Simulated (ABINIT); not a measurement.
# Quasiparticle gap of AlAs (F-43m) in ABINIT

How does a plane-wave GW calculation on AlAs (F-43m) run from the first input to the gap?

Program: ABINIT 10.8.3. Level of theory: LDA and many-body steps on it, plane waves. Results are calculated unless marked as measured.

**The experiments to reproduce.**

- Gap 3.018 eV: lowest direct gap at Gamma; earlier measurement quoted from literature, technique not stated; 300 K; bulk crystal (pure AlAs, literature value used as model input) (quoted in “Simultaneous Measurement of Mid-Infrared Refractive Indices in Thin-Film Heterostructures: Methodology and Results for GaAs/AlGaAs”, 2023, arxiv:2301.08293).

## Step 1: Starting point

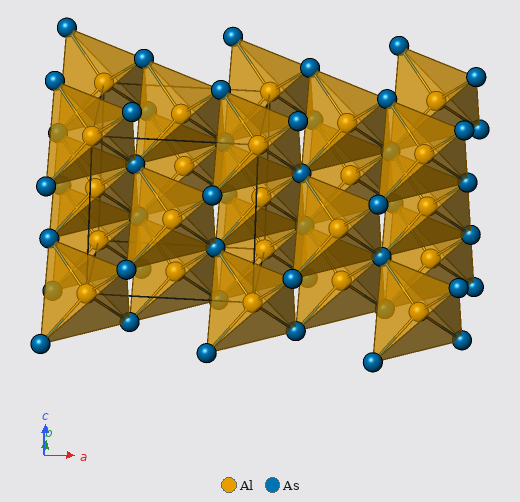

The starting structure, seen slightly off an axis (aluminium orange, arsenic blue). 2×1×1 cells are drawn. This picture shows the conventional cell, with its axes. Some periodic images of atoms are drawn too.

The cell and positions come from the Crystallography Open Database and are kept as given unless a step says otherwise.

## Step 2: Ground state

This step: ABINIT 10.8.3; DFT, LDA, plane waves, norm-conserving pseudopotentials.

The ground-state density comes first.

The input, run.abi:

```
acell 3*1.0 Angstrom
rprim 
  -0.000000000000 2.830400000000 2.830400000000
  2.830400000000 0.000000000000 2.830400000000
  2.830400000000 2.830400000000 0.000000000000
ntypat 2
znucl 13 33
natom 2
typat 1 2
xred 
  0.000000000000 0.000000000000 0.000000000000
  0.250000000000 0.250000000000 0.250000000000
pp_dirpath "pseudos"
pseudos "Al.upf, As.upf"
ecut 34
ngkpt 6 6 6
nshiftk 1
shiftk 0 0 0
kptopt 1
chksymbreak 0
nband 14
occopt 1
tolvrs 1e-10
nstep 60
prtwf 0
optforces 0
optstress 0
indata_prefix "in"
outdata_prefix "out"
tmpdata_prefix "tmp"
```

The run is started by

```bash
$ OMP_NUM_THREADS=1 mpirun -n 4 abinit run.abi > log
```

Numbers of over 12 decimals in the logs are rounded to 6 here.

The program printed:

```text
.Version 10.8.3 of ABINIT. v10.8.2 released Aug 2026.

 Symmetries : space group F-4 3 m (#216); Bravais cF (face-center cubic)
================================================================================
 Values of the parameters that define the memory need of the present run
     intxc =       0    ionmov =       0      iscf =       7    lmnmax =       6
     lnmax =       6     mgfft =      40  mpssoang =       3    mqgrid =    3001
     natom =       2  nloc_mem =       1    nspden =       1   nspinor =       1
    nsppol =       1      nsym =      24    n1xccc =    2501    ntypat =       2
    occopt =       1   xclevel =       1
-    mband =          14        mffmem =           1         mkmem =           4
       mpw =        2909          nfft =       64000          nkpt =          16
================================================================================
  Rough estimation (10% accuracy) of disk space for files :
================================================================================

--------------------------------------------------------------------------------
------------- Echo of variables that govern the present computation ------------
--------------------------------------------------------------------------------
 -outvars: echo values of preprocessed input variables --------
            acell      1.8897261259E+00  1.8897261259E+00  1.8897261259E+00 Bohr

      chksymbreak           0
             ecut      3.40000000E+01 Hartree
-          fftalg         312

              ixc       -1012
              kpt      0.00000000E+00  0.00000000E+00  0.00000000E+00
                       1.66666667E-01  0.00000000E+00  0.00000000E+00
                       3.33333333E-01  0.00000000E+00  0.00000000E+00
                       5.00000000E-01  0.00000000E+00  0.00000000E+00
                       1.66666667E-01  1.66666667E-01  0.00000000E+00
                       3.33333333E-01  1.66666667E-01  0.00000000E+00
                       5.00000000E-01  1.66666667E-01  0.00000000E+00
                      -3.33333333E-01  1.66666667E-01  0.00000000E+00
                      -1.66666667E-01  1.66666667E-01  0.00000000E+00
   [... 5 further rows ...]
                      -3.33333333E-01  3.33333333E-01  1.66666667E-01
                      -3.33333333E-01  5.00000000E-01  1.66666667E-01
         kptrlatt        6    0    0      0    6    0      0    0    6
          kptrlen      4.53850618E+01
P           mkmem           4
            natom           2
            nband          14
            ngfft          40      40      40
             nkpt          16
            nstep          60
             nsym          24
           ntypat           2
              occ      2.000000  2.000000  2.000000  2.000000  2.000000  2.000000
                       2.000000  2.000000  2.000000  0.000000  0.000000  0.000000
                       0.000000  0.000000
        optforces           0
        optstress           0
            prtwf           0
            rprim     -0.0000000000E+00  2.8304000000E+00  2.8304000000E+00
[...]
spgroup         216

           tolvrs      1.00000000E-10

             xred      0.0000000000E+00  0.0000000000E+00  0.0000000000E+00
[...]
znucl       13.00000   33.00000

================================================================================

 chkinp: Checking input parameters for consistency.

================================================================================
== DATASET  1 ==================================================================
-   mpi_nproc: 4, omp_nthreads: 1 (-1 if OMP is not activated)

--- !DatasetInfo
iteration_state: {dtset: 1, }
dimensions: {natom: 2, nkpt: 16, mband: 14, nsppol: 1, nspinor: 1, nspden: 1, mpw: 2909, }
cutoff_energies: {ecut:  34.0, pawecutdg:  -1.0, }
electrons: {nelect:   1.80000000E+01, charge:   0.00000000E+00, occopt:   1.00000000E+00, tsmear:   1.00000000E-02, }

 Real(R)+Recip(G) space primitive vectors, cartesian coordinates (Bohr,Bohr^-1):
 R(1)=  0.0000000  5.3486808  5.3486808  G(1)= -0.0934810  0.0934810  0.0934810
 R(2)=  5.3486808  0.0000000  5.3486808  G(2)=  0.0934810 -0.0934810  0.0934810
 R(3)=  5.3486808  5.3486808  0.0000000  G(3)=  0.0934810  0.0934810 -0.0934810
 Unit cell volume ucvol=  3.0603426E+02 bohr^3
 Angles (23,13,12)=  6.00000000E+01  6.00000000E+01  6.00000000E+01 degrees

 getcut: wavevector=  0.0000  0.0000  0.0000  ngfft=  40  40  40
         ecut(hartree)=     34.000   => boxcut(ratio)=   2.01462

--- Pseudopotential description ------------------------------------------------
- Al Generated using ONCVPSP code by D. R. Hamann
- 13.00000   3.00000  180309                  znucl, zion, pspdat
12 -1012 2 -1 1854                            pspcod,pspxc,lmax,lloc,mmax
     nproj     2     2     2
  pspatm : epsatm=    0.57439143
         --- l  ekb(1:nproj) -->
[...]
pspatm: atomic psp has been read  and splines computed

- As Generated using ONCVPSP code by D. R. Hamann
- 33.00000  15.00000  180309                  znucl, zion, pspdat
12 -1012 2 -1 1326                            pspcod,pspxc,lmax,lloc,mmax
     nproj     2     2     2
  pspatm : epsatm=   28.05037194
         --- l  ekb(1:nproj) -->
[...]
2   -9.901684   -4.018623
 pspatm: atomic psp has been read  and splines computed

   5.15245741E+02                                ecore*ucvol(ha*bohr**3)
--------------------------------------------------------------------------------

_setup2: Arith. and geom. avg. npw (full set) are    2900.005    2899.988

================================================================================

--- !BeginCycle
iteration_state: {dtset: 1, }
solver: {iscf: 7, nstep: 60, nline: 4, wfoptalg: 0, }
tolerances: {tolvrs: 1.00E-10, }

     iter   Etot(hartree)      deltaE(h)  residm     vres2
 ETOT  1  -107.46170568116    -1.075E+02 1.423E+00 2.177E+01
 ETOT  2  -108.35627685261    -8.946E-01 5.245E-02 3.720E+01
 ETOT  3  -108.36269989926    -6.423E-03 8.683E-03 6.991E+00
 ETOT  4  -108.36414795227    -1.448E-03 4.280E-03 2.029E-02
 ETOT  5  -108.36415183941    -3.887E-06 3.374E-03 2.601E-03
 ETOT  6  -108.36415220582    -3.664E-07 1.154E-03 6.093E-04
 ETOT  7  -108.36415231861    -1.128E-07 1.252E-03 8.411E-06
 ETOT  8  -108.36415232017    -1.560E-09 2.823E-04 3.489E-08
 ETOT  9  -108.36415232018    -1.297E-11 2.588E-04 1.782E-10
 ETOT 10  -108.36415232018     1.748E-12 5.482E-05 4.197E-13

 At SCF step   10       vres2   =  4.20E-13 < tolvrs=  1.00E-10 =>converged.

--- !ResultsGS
iteration_state: {dtset: 1, }
comment   : Summary of ground state results
lattice_vectors:
- [ -0.0000000,   5.3486808,   5.3486808, ]
- [  5.3486808,   0.0000000,   5.3486808, ]
- [  5.3486808,   5.3486808,   0.0000000, ]
lattice_lengths: [   7.56418,    7.56418,    7.56418, ]
lattice_angles: [ 60.000,  60.000,  60.000, ] # degrees, (23, 13, 12)
lattice_volume:   3.0603426E+02
convergence: {deltae:  1.748E-12, res2:  4.197E-13, residm:  5.482E-05, diffor:  0.000E+00, }
etotal    :  -1.08364152E+02
entropy   :   0.00000000E+00
fermie    :   1.36295806E-01
cartesian_stress_tensor: null
pressure_GPa: null
xred      :
- [  0.0000E+00,   0.0000E+00,   0.0000E+00, Al]
- [  2.5000E-01,   2.5000E-01,   2.5000E-01, As]
cartesian_forces: null
force_length_stats: {min: null, max: null, mean: null, }

 Integrated electronic density in atomic spheres:
 ------------------------------------------------
 Atom  Sphere_radius  Integrated_density
    1        2.00000          0.89766213
    2        2.00000         12.43672547
================================================================================

 ----iterations are completed or convergence reached----

 Mean square residual over all n,k,spin=   37.836E-08; max=  54.819E-06
 reduced coordinates (array xred) for    2 atoms
       0.000000000000      0.000000000000      0.000000000000
       0.250000000000      0.250000000000      0.250000000000
 rms dE/dt=  0.0000E+00; max dE/dt=  0.0000E+00; dE/dt below (all hartree)
    1       0.000000000000      0.000000000000      0.000000000000
    2       0.000000000000      0.000000000000      0.000000000000

 cartesian coordinates (angstrom) at end:
    1      0.000000     0.000000     0.000000
    2      1.415200     1.415200     1.415200
 length scales=  1.889726125908  1.889726125908  1.889726125908 bohr
              =  1.000000000000  1.000000000000  1.000000000000 angstroms
 prteigrs : about to open file out_EIG
 Fermi (or HOMO) energy (hartree) =   0.13630   Average Vxc (hartree)=  -0.35131
 Eigenvalues (hartree) for nkpt=  16  k points:
 kpt#   1, nband= 14, wtk=  0.00463, kpt=  0.0000  0.0000  0.0000 (reduced coord)
  -1.13540   -1.13540   -1.13540   -1.13497   -1.13497   -0.30167    0.13630    0.13630
   0.13630    0.20372    0.29299    0.29299    0.29299    0.45382
 prteigrs : prtvol=0 or 1, do not print more k-points.

--- !EnergyTerms
iteration_state     : {dtset: 1, }
comment             : Components of total free energy in Hartree
kinetic             :  7.68045995159480E+01
hartree             :  3.74650109435326E+01
xc                  : -2.44878598187594E+01
Ewald energy        : -5.35193629854688E+01
psp_core            :  1.68362112340725E+00
local_psp           : -9.59838251924781E+01
non_local_psp       : -5.03263359063582E+01
total_energy        : -1.08364152320177E+02
total_energy_eV     : -2.94873880400265E+03
band_energy         : -1.16408671593745E+01

== END DATASET(S) ==============================================================
================================================================================

 -outvars: echo values of variables after computation  --------
           etotal     -1.0836415232E+02
            nband          14
             nkpt          16
          spgroup         216
 [... the other variables as echoed above ...]

 Calculation completed.
```

It took 9.9 s on 4 MPI ranks of Intel Xeon Platinum 8375C at 2.90GHz (Ice Lake), shared host; peak memory 0.32 GiB.

This step gave:

* total energy: -2948.7388 eV
* gap: 1.351 eV
* k of the valence top: 0, 0, 0
* k of the conduction bottom: 0.5, 0.5, 0
* least direct gap: 1.835 eV

The gap is indirect, with the least direct gap 0.48 eV higher.

[end of part 1 of 3]

[Paths, hosts, dates, memory and timing lines, banners, echoed tables and standing remarks are left out of the program output.]

[Logs are printed without paths, hosts, clocks, repeated set-up lines and the standing remarks that a program may print on its own settings, such as how far it seeks lower states.]

[Runs of the session that timed out or met a known fault of the program may be left out.]

[Hosts, paths, dates, database ids (printed as entryN), source tags and the programs' standing remarks are cut or masked in the printed files.]

[G0W0 gaps are taken among the corrected bands and points alone; a level outside them can change the order at an edge.]

[Where the unnamed code stands beside ABINIT at settings called matched, ABINIT's density can come from a denser mesh and the files from another edition; pairs whose starting gaps differed by over 0.03 eV were left out, so agreement reads better than it is.]
